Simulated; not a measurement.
Consider AlCo.

```yaml
crystal:
  lattice:
    - [2.83808, 0.00000, 0.00000]
    - [0.00000, 2.83808, 0.00000]
    - [0.00000, 0.00000, 2.83808]
  atoms:
    - { symbol: Co, position: [0.50000, 0.50000, 0.50000] }
    - { symbol: Al, position: [0.00000, 0.00000, 0.00000] }
```

Space group Pm-3m; a structure from a database of computed crystals, not necessarily the ambient phase; computed pressure about −3 GPa in this cell; the program warned that a starting moment wasn't kept; spin-polarised, but the moments vanished.

The calculation used an electronic-structure code, Kohn-Sham DFT of a periodic cell, PBEsol, built-in PAW.

**Predict the valence pseudo-density and electron localisation function between the atoms.**

Al–Co (2.46 Å): the density is about 0.32 e/Å³ at the midpoint; the ELF is about 0.40 at the midpoint.

**Does the calculation give a band gap?**

It is gapless in this calculation (a metal or semimetal).

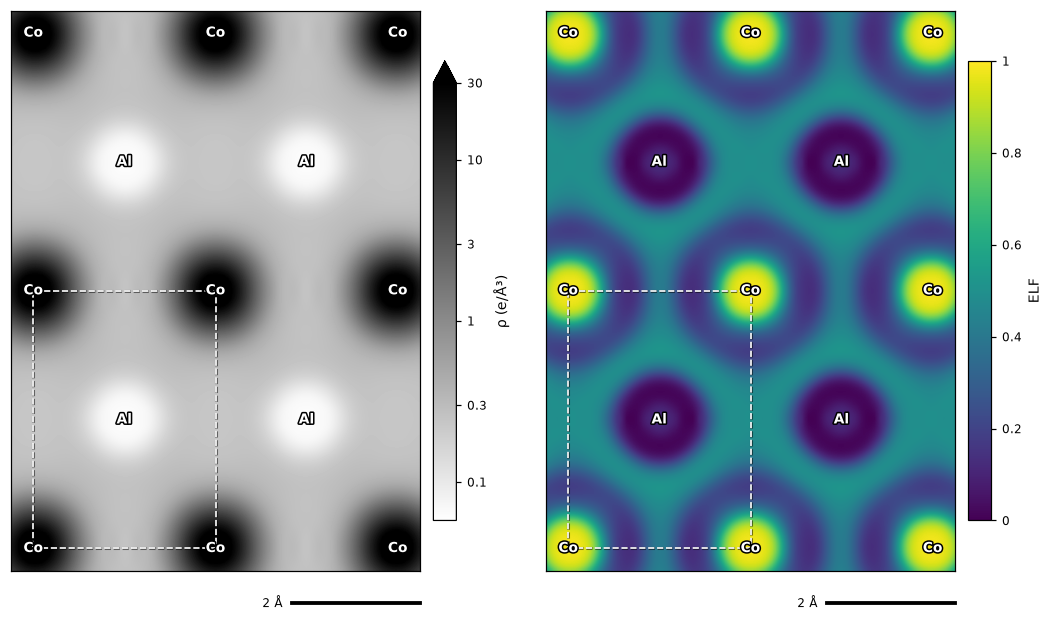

Computed valence pseudo-density and electron localisation function on the (11̄0) plane of the conventional cell, in this order. 

Core electrons are frozen (PAW), and the valence fields are smoothed inside the atomic spheres.

Timing: a run of the PBEsol single point behind this (2 atoms in its input) took 3.8 s on one thread of Intel Xeon at 2.3 GHz, with a peak memory of 0.34 GiB. Command: `dft run input.yaml --threads 1 --pin off --max-ram 3584MiB --backend cpu --events-out ev --progress --plain --runs-dir out`. The host was shared, so the time is rough. The program was a development build.
